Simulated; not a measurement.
## Molecular dynamics, with input and output: C₁₂H₁₄ (part 1 of 2)

System: C₁₂H₁₄.
Method: RKS r2SCAN/6-31G*.

The geometry comes from this level: r2SCAN-D4/def2-SVP. Figures and captions count atoms from 1; the log counts them from 0 in places.

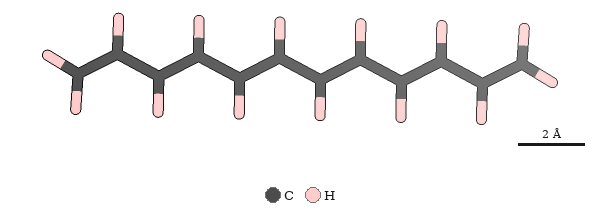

**Figure 1.** The input geometry (stick view, seen on its broad side).

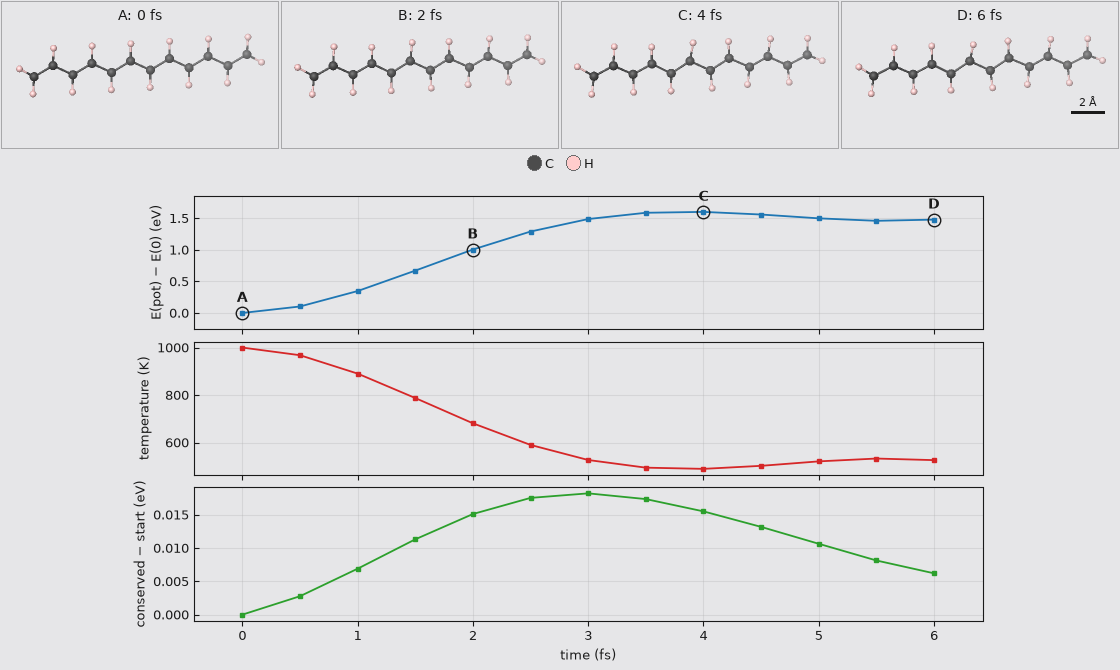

**Figure 2.** Frames of the molecular dynamics (ball-and-stick, seen at a tilt) above the curves, on which the letters mark them. The trajectory kept here has 13 frames over 6 fs. The temperature starts at 1000 K, ranges from 489 to 1000 K and averages 513 K over the second half. The potential energy ends 1.479 eV above its first value. The conserved quantity stays within 0.018 eV. After an unweighted best fit of the last frame on the first, the root-mean-square displacement is 0.14 Å, and H13 has moved furthest (0.31 Å).

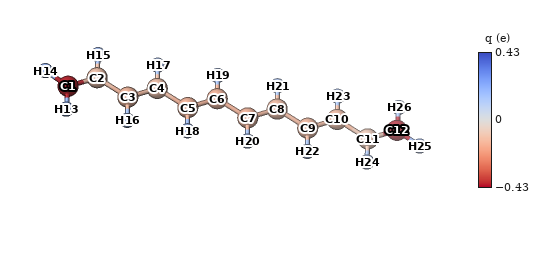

**Figure 3.** Mulliken charges, as the colour of each atom (ball-and-stick view, seen at a tilt; atoms are numbered from 1 in the order of the input). By element: C −0.41 to −0.09 and H +0.15 to +0.19 e.

The input that produced these results follows, with the program's output.

## Input file
```yaml
crystal:
  periodic: [false, false, false]
  atoms:
    - {symbol: C, position_ang: [-6.622814, -0.047135, 1.493194]}
    - {symbol: C, position_ang: [-5.339291, 0.344032, 1.653763]}
    - {symbol: C, position_ang: [-4.238907, -0.119412, 0.849915]}
    - {symbol: C, position_ang: [-2.942897, 0.280827, 1.018707]}
    - {symbol: C, position_ang: [-1.846601, -0.175251, 0.224896]}
    - {symbol: C, position_ang: [-0.547468, 0.227525, 0.396277]}
    - {symbol: C, position_ang: [0.547514, -0.227074, -0.396118]}
    - {symbol: C, position_ang: [1.846730, 0.175385, -0.224643]}
    - {symbol: C, position_ang: [2.942754, -0.280383, -1.019054]}
    - {symbol: C, position_ang: [4.238936, 0.119105, -0.849950]}
    - {symbol: C, position_ang: [5.339248, -0.344162, -1.654014]}
    - {symbol: C, position_ang: [6.622908, 0.046160, -1.492560]}
    - {symbol: H, position_ang: [-6.902048, -0.764471, 0.713671]}
    - {symbol: H, position_ang: [-7.422936, 0.337442, 2.130740]}
    - {symbol: H, position_ang: [-5.095865, 1.065199, 2.445945]}
    - {symbol: H, position_ang: [-4.468322, -0.840852, 0.053507]}
    - {symbol: H, position_ang: [-2.717515, 1.002277, 1.816558]}
    - {symbol: H, position_ang: [-2.069869, -0.896599, -0.573274]}
    - {symbol: H, position_ang: [-0.324639, 0.948933, 1.194650]}
    - {symbol: H, position_ang: [0.324616, -0.947998, -1.194909]}
    - {symbol: H, position_ang: [2.070332, 0.896093, 0.574008]}
    - {symbol: H, position_ang: [2.716885, -1.001082, -1.817444]}
    - {symbol: H, position_ang: [4.468590, 0.839789, -0.052916]}
    - {symbol: H, position_ang: [5.095604, -1.064001, -2.447276]}
    - {symbol: H, position_ang: [7.422730, -0.336649, -2.131499]}
    - {symbol: H, position_ang: [6.902315, 0.762312, -0.712175]}
basis:
  gaussian: {orbitals: "6-31G*"}
hamiltonian: {xc: {name: r2SCAN}}
md: {timestep: 0.5 fs, n_steps: 12, ensemble: nvt_nose_hoover, temperature: 1000, initial_velocities: maxwell_boltzmann, seed: 775}
scf: {omitted_lower_state_checks: [starts]}
```

Run as:
```bash
dft run in.yaml --threads 4 --pin off --events-out ev --progress --plain --max-ram 6963MiB
```

## What the program printed
```
Functional definition: r2SCAN
  name "r2SCAN"
  cite "Furness, Kaplan, Ning, Perdew & Sun, J. Phys. Chem. Lett. 11, 8208 (2020) doi:10.1021/acs.jpclett.0c02405"
  cite "Furness, Kaplan, Ning, Perdew & Sun, J. Phys. Chem. Lett. 11, 9248 (2020) doi:10.1021/acs.jpclett.0c03077"
  parent r2scan
  parameter k0 = 0.174
  parameter k1 = 0.065
  parameter a1 = 4.9479
  exchange = r2scan_x(k0 = k0, k1 = k1, a1 = a1)
  correlation = r2scan_c
these checks for a lower state are left out or cut short: starts
2580 factors; their error is unknown
mean field evaluation 1: about -12647.9672 eV, gradient 7.3e1 eV
mean field evaluation 2: about -12647.9124 eV, gradient 7.3e1 eV
mean field evaluation 4: about -12661.9382 eV, gradient 6.3e0 eV
mean field evaluation 8: about -12662.0530 eV, gradient 4.0e-1 eV
mean field evaluation 16: about -12661.8233 eV, gradient 4.3e-3 eV
mean field -12661.82330579 eV, -465.3134239957 hartree, gradient 2.9e-5 eV, S^2 0.000000; 0 other end points of the search recorded, 0 dependent functions left out
the calculation of the forces begins
reference -12661.82331793 eV, -465.3134244420 hartree; 43, 43 occupied and 165, 165 virtual orbitals, 2580 factors
md step     0: t =     0.00 fs  T =  1000.0 K  F+E_penalty+E_count = -12661.82330579 eV  E_kin = 3.102240 eV  conserved = -12658.72106581 eV  (34 SCF iters)
these checks for a lower state are left out or cut short: starts, cluster_reference, orbital_swaps, neighbouring_geometries, increment
2580 factors; their error is unknown
mean field -12661.72055515 eV, -465.3096479795 hartree, gradient 6.9e-6 eV, S^2 0.000000; 0 other end points of the search recorded, 0 dependent functions left out
[... from here on the field's lines of each further geometry are left out, up to the last ...]
md step     1: t =     0.50 fs  T =   967.8 K  F+E_penalty+E_count = -12661.72055515 eV  E_kin = 3.002257 eV  conserved = -12658.71829849 eV  (36 SCF iters)
md step     2: t =     1.00 fs  T =   890.3 K  F+E_penalty+E_count = -12661.47619069 eV  E_kin = 2.762029 eV  conserved = -12658.71416865 eV  (36 SCF iters)
md step     3: t =     1.50 fs  T =   787.5 K  F+E_penalty+E_count = -12661.15268041 eV  E_kin = 2.442949 eV  conserved = -12658.70975756 eV  (35 SCF iters)
md step     4: t =     2.00 fs  T =   681.0 K  F+E_penalty+E_count = -12660.81855826 eV  E_kin = 2.112666 eV  conserved = -12658.70596034 eV  (36 SCF iters)
md step     5: t =     2.50 fs  T =   589.9 K  F+E_penalty+E_count = -12660.53341974 eV  E_kin = 1.830017 eV  conserved = -12658.70353748 eV  (36 SCF iters)
md step     6: t =     3.00 fs  T =   526.4 K  F+E_penalty+E_count = -12660.33563519 eV  E_kin = 1.633006 eV  conserved = -12658.70285804 eV  (36 SCF iters)
md step     7: t =     3.50 fs  T =   494.2 K  F+E_penalty+E_count = -12660.23637728 eV  E_kin = 1.533010 eV  conserved = -12658.70371906 eV  (35 SCF iters)
md step     8: t =     4.00 fs  T =   489.1 K  F+E_penalty+E_count = -12660.22236335 eV  E_kin = 1.517308 eV  conserved = -12658.70556448 eV  (36 SCF iters)
md step     9: t =     4.50 fs  T =   501.9 K  F+E_penalty+E_count = -12660.26422029 eV  E_kin = 1.557034 eV  conserved = -12658.70789302 eV  (36 SCF iters)
md step    10: t =     5.00 fs  T =   520.7 K  F+E_penalty+E_count = -12660.32466844 eV  E_kin = 1.615190 eV  conserved = -12658.71042901 eV  (36 SCF iters)
md step    11: t =     5.50 fs  T =   532.6 K  F+E_penalty+E_count = -12660.36390460 eV  E_kin = 1.652211 eV  conserved = -12658.71293508 eV  (36 SCF iters)
the calculation of the forces begins
reference -12660.34465736 eV, -465.2590846680 hartree; 43, 43 occupied and 165, 165 virtual orbitals, 2580 factors
these checks for a lower state are left out or cut short: starts
2580 factors; their error is unknown
mean field -12660.34464498 eV, -465.2590842131 hartree, gradient 2.6e-5 eV, S^2 0.000000; 0 other end points of the search recorded, 0 dependent functions left out
the calculation of the forces begins
reference -12660.34465736 eV, -465.2590846680 hartree; 43, 43 occupied and 165, 165 virtual orbitals, 2580 factors
md step    12: t =     6.00 fs  T =   525.9 K  F+E_penalty+E_count = -12660.34464498 eV  E_kin = 1.631354 eV  conserved = -12658.71486201 eV  (36 SCF iters)
Total energy: -12660.34465736 eV, -465.2590846680 hartree
Atom 0 at    -6.634815     0.007136     1.494087 Å, force     0.254009    -0.375890     1.025254 eV/Å
Atom 1 at    -5.306616     0.320571     1.653952 Å, force    -1.026275     1.359781    -1.046351 eV/Å
Atom 2 at    -4.208514    -0.064328     0.809178 Å, force    -2.933929    -2.343713     0.304857 eV/Å
Atom 3 at    -2.948096     0.234074     1.000310 Å, force     1.797847     2.353446     1.600880 eV/Å
Atom 4 at    -1.892017    -0.255864     0.215307 Å, force     2.171971     1.538171     0.897875 eV/Å
Atom 5 at    -0.602603     0.195424     0.464963 Å, force     1.915563    -1.890958    -2.255414 eV/Å
Atom 6 at     0.541623    -0.231016    -0.433929 Å, force     0.052263     0.547218     1.986395 eV/Å
Atom 7 at     1.833911     0.200887    -0.198738 Å, force    -0.268148     0.285555     0.270397 eV/Å
Atom 8 at     2.981609    -0.235046    -0.984428 Å, force    -4.643365    -1.342509     0.620309 eV/Å
Atom 9 at     4.228638     0.122634    -0.855218 Å, force     3.662087     0.990640     0.172794 eV/Å
Atom 10 at     5.324788    -0.310643    -1.649815 Å, force     2.373406    -2.132296    -2.273329 eV/Å
Atom 11 at     6.650180     0.032395    -1.549178 Å, force    -1.380341     0.847217     1.867484 eV/Å
Atom 12 at    -7.021493    -0.899322     0.997138 Å, force     0.546050     0.506948    -0.332552 eV/Å
Atom 13 at    -7.425884     0.507236     2.086184 Å, force     0.655409    -0.127640    -0.152193 eV/Å
Atom 14 at    -5.028370     1.197054     2.257802 Å, force    -0.406675    -0.223261     0.273817 eV/Å
Atom 15 at    -4.376689    -0.862842     0.103740 Å, force    -0.466228    -0.274224    -0.580535 eV/Å
Atom 16 at    -2.733435     1.042928     1.765994 Å, force     0.134810    -1.015726    -0.673547 eV/Å
Atom 17 at    -2.091187    -0.880914    -0.641063 Å, force    -0.034487    -0.264601    -0.255563 eV/Å
Atom 18 at    -0.205269     0.753181     1.340009 Å, force    -1.055032    -0.006744    -0.475338 eV/Å
Atom 19 at     0.468682    -1.032153    -1.169203 Å, force    -0.713613     0.182911    -0.267963 eV/Å
Atom 20 at     1.971213     0.890555     0.652054 Å, force     0.190446    -0.002231    -0.425531 eV/Å
Atom 21 at     2.621339    -1.061459    -1.614230 Å, force     0.830852     0.259179    -0.560108 eV/Å
Atom 22 at     4.610120     0.853321    -0.155735 Å, force    -0.669550     0.541695     0.626691 eV/Å
Atom 23 at     5.217785    -1.106583    -2.419035 Å, force    -0.893504     0.592893     0.106392 eV/Å
Atom 24 at     7.521227    -0.208721    -2.160566 Å, force    -0.590343    -0.416420    -0.122329 eV/Å
Atom 25 at     6.853433     0.610232    -0.639294 Å, force     0.496773     0.410558    -0.332391 eV/Å
Dipole moment:     0.012965    -0.069863     0.045411 e Å
Checks for a lower state left out: starts
```

## Trajectory as extended XYZ (Å, eV, eV/Å), 13 frames, from step=0 to step=12
```
26
Properties=species:S:1:pos:R:3:forces:R:3 step=0 time_fs=0.0 energy=-12661.82331 temperature=1000.0
C    -6.6228   -0.0471    1.4932   -0.0600  -0.0249  -0.0222
C    -5.3393    0.3440    1.6538   -0.0206   0.0865   0.1035
C    -4.2389   -0.1194    0.8499    0.0307  -0.0900  -0.1072
C    -2.9429    0.2808    1.0187   -0.0232   0.0787   0.0988
C    -1.8466   -0.1753    0.2249    0.0139  -0.0813  -0.0992
C    -0.5475    0.2275    0.3963   -0.0108   0.0805   0.0954
C     0.5475   -0.2271   -0.3961    0.0110  -0.0801  -0.0959
C     1.8467    0.1754   -0.2246   -0.0135   0.0816   0.0982
C     2.9428   -0.2804   -1.0191    0.0220  -0.0794  -0.0978
C     4.2389    0.1191   -0.8499   -0.0299   0.0885   0.1092
C     5.3392   -0.3442   -1.6540    0.0197  -0.0839  -0.1028
C     6.6229    0.0462   -1.4926    0.0588   0.0264   0.0159
H    -6.9020   -0.7645    0.7137    0.0368   0.1449   0.1621
H    -7.4229    0.3374    2.1307    0.1522  -0.0894  -0.1350
H    -5.0959    1.0652    2.4459   -0.0439  -0.1290  -0.1421
H    -4.4683   -0.8409    0.0535    0.0296   0.1269   0.1419
H    -2.7175    1.0023    1.8166   -0.0363  -0.1225  -0.1363
H    -2.0699   -0.8966   -0.5733    0.0348   0.1236   0.1371
H    -0.3246    0.9489    1.1946   -0.0357  -0.1234  -0.1363
H     0.3246   -0.9480   -1.1949    0.0354   0.1228   0.1368
H     2.0703    0.8961    0.5740   -0.0351  -0.1232  -0.1374
H     2.7169   -1.0011   -1.8174    0.0370   0.1223   0.1363
H     4.4686    0.8398   -0.0529   -0.0294  -0.1272  -0.1420
H     5.0956   -1.0640   -2.4473    0.0437   0.1281   0.1412
H     7.4227   -0.3366   -2.1315   -0.1509   0.0859   0.1370
H     6.9023    0.7623   -0.7122   -0.0362  -0.1424  -0.1591
26
Properties=species:S:1:pos:R:3:forces:R:3 step=1 time_fs=0.5 energy=-12661.72055 temperature=967.8
C    -6.6216   -0.0431    1.4916   -1.0036   0.2708   0.6813
C    -5.3368    0.3400    1.6529    0.1401   0.7271   0.5077
C    -4.2347   -0.1129    0.8473   -0.3448  -0.6129  -0.3716
C    -2.9438    0.2775    1.0182   -0.0059  -0.2611  -0.3702
C    -1.8509   -0.1817    0.2248    0.0646  -0.2540  -0.3864
C    -0.5537    0.2246    0.4016    0.4668   0.3638   0.4152
C     0.5470   -0.2271   -0.3996   -0.0243  -0.1975  -0.0867
C     1.8459    0.1779   -0.2220   -0.0593  -0.0832  -0.0912
C     2.9490   -0.2761   -1.0168   -0.6743  -0.1158   0.1313
C     4.2353    0.1182   -0.8511    0.6279   0.4049   0.3136
C     5.3363   -0.3412   -1.6534    0.4899  -0.0085  -0.0387
C     6.6264    0.0446   -1.4983   -0.2812   0.1097   0.2357
H    -6.9167   -0.7829    0.7349    0.1212   0.2494   0.1854
H    -7.4508    0.3650    2.1464    1.0559  -0.5083  -0.8042
H    -5.0821    1.0941    2.4440   -0.2610  -0.6284  -0.6054
H    -4.4608   -0.8508    0.0512    0.0613   0.3487   0.3449
H    -2.7260    0.9904    1.7950    0.1684   0.3770   0.4341
H    -2.0752   -0.9058   -0.5919    0.1428   0.4448   0.5081
H    -0.3013    0.9482    1.2286   -0.3522  -0.6475  -0.7780
H     0.3395   -0.9641   -1.1995   -0.0071   0.3435   0.3194
H     2.0597    0.8900    0.5763    0.0374   0.0689   0.0333
H     2.7044   -1.0044   -1.7942    0.1087   0.0158  -0.0730
H     4.4881    0.8450   -0.0578   -0.1947  -0.2424  -0.2533
H     5.1138   -1.0615   -2.4360   -0.1590  -0.1078  -0.1664
H     7.4335   -0.3232   -2.1324   -0.1558   0.0014   0.0646
H     6.8950    0.7474   -0.7042    0.0381  -0.0583  -0.1494
26
Properties=species:S:1:pos:R:3:forces:R:3 step=2 time_fs=1.0 energy=-12661.47619 temperature=890.3
C    -6.6206   -0.0391    1.4901   -1.6928   0.4575   1.1764
C    -5.3343    0.3362    1.6522    0.2631   1.2805   0.7971
C    -4.2306   -0.1064    0.8446   -0.7219  -1.1004  -0.5928
C    -2.9446    0.2742    1.0176    0.0175  -0.6352  -0.8638
C    -1.8553   -0.1883    0.2246    0.1362  -0.3724  -0.6166
C    -0.5599    0.2217    0.4069    0.9061   0.5246   0.6190
C     0.5466   -0.2271   -0.4030   -0.0414  -0.2965  -0.0530
C     1.8450    0.1804   -0.2194   -0.1077  -0.2451  -0.2823
C     2.9552   -0.2719   -1.0145   -1.3829  -0.1666   0.3393
C     4.2318    0.1174   -0.8522    1.3035   0.7072   0.4954
C     5.3334   -0.3382   -1.6527    0.9362   0.0675   0.0212
C     6.6298    0.0430   -1.5039   -0.6124   0.1952   0.4583
H    -6.9311   -0.8007    0.7566    0.2062   0.3625   0.2120
H    -7.4760    0.3914    2.1601    1.7136  -0.8243  -1.2730
H    -5.0689    1.1214    2.4407   -0.4465  -1.0473  -0.9519
H    -4.4532   -0.8599    0.0498    0.0797   0.5391   0.5057
H    -2.7341    0.9794    1.7745    0.3798   0.9123   1.0292
H    -2.0803   -0.9139   -0.6094    0.2304   0.7031   0.8203
H    -0.2789    0.9460    1.2607   -0.6422  -1.0350  -1.2926
H     0.3544   -0.9793   -1.2033   -0.0589   0.5398   0.4721
H     2.0491    0.8841    0.5787    0.1068   0.2605   0.2079
H     2.6921   -1.0077   -1.7712    0.1769  -0.0859  -0.2683
H     4.5072    0.8495   -0.0633   -0.3563  -0.3377  -0.3409
H     5.1316   -1.0593   -2.4251   -0.3517  -0.3475  -0.4712
H     7.4439   -0.3097   -2.1332   -0.1535  -0.0817  -0.0101
H     6.8877    0.7324   -0.6965    0.1122   0.0258  -0.1374
26
Properties=species:S:1:pos:R:3:forces:R:3 step=3 time_fs=1.5 energy=-12661.15268 temperature=787.5
C    -6.6200   -0.0349    1.4889   -2.1611   0.5553   1.5080
C    -5.3317    0.3326    1.6517    0.3406   1.7338   0.9732
C    -4.2267   -0.1002    0.8417   -1.0956  -1.5385  -0.7607
C    -2.9455    0.2707    1.0169    0.0660  -0.9736  -1.3040
C    -1.8596   -0.1949    0.2243    0.2338  -0.4304  -0.7807
C    -0.5659    0.2189    0.4124    1.2935   0.5748   0.7090
C     0.5461   -0.2273   -0.4065   -0.0432  -0.3684   0.0123
C     1.8441    0.1828   -0.2169   -0.1546  -0.3872  -0.4552
C     2.9610   -0.2677   -1.0121   -2.0869  -0.2395   0.5142
C     4.2286    0.1167   -0.8531    1.9731   0.9821   0.6454
C     5.3308   -0.3352   -1.6520    1.3413   0.1158   0.0479
C     6.6331    0.0415   -1.5095   -0.9193   0.2821   0.6789
H    -6.9451   -0.8177    0.7787    0.2897   0.4769   0.2343
H    -7.4972    0.4158    2.1708    2.1650  -1.0490  -1.5779
H    -5.0568    1.1463    2.4351   -0.5964  -1.3749  -1.1849
H    -4.4453   -0.8678    0.0496    0.0829   0.6876   0.6162
H    -2.7413    0.9706    1.7564    0.5747   1.4112   1.5705
H    -2.0847   -0.9204   -0.6248    0.2957   0.8921   1.0623
H    -0.2579    0.9413    1.2896   -0.8950  -1.2965  -1.6789
H     0.3692   -0.9933   -1.2059   -0.1197   0.7017   0.5860
H     2.0388    0.8787    0.5815    0.1683   0.4345   0.3670
H     2.6803   -1.0112   -1.7488    0.2444  -0.1709  -0.4374
H     4.5254    0.8533   -0.0697   -0.5069  -0.4047  -0.3966
H     5.1485   -1.0579   -2.4154   -0.5243  -0.5609  -0.7408
H     7.4539   -0.2965   -2.1341   -0.1499  -0.1596  -0.0815
H     6.8808    0.7175   -0.6892    0.1838   0.1062  -0.1267
```

The run behind this (26 atoms in its input) took 1.7 min of wall time on 4 threads of Arm Neoverse V2. The host was shared with other jobs. The program was a development build.
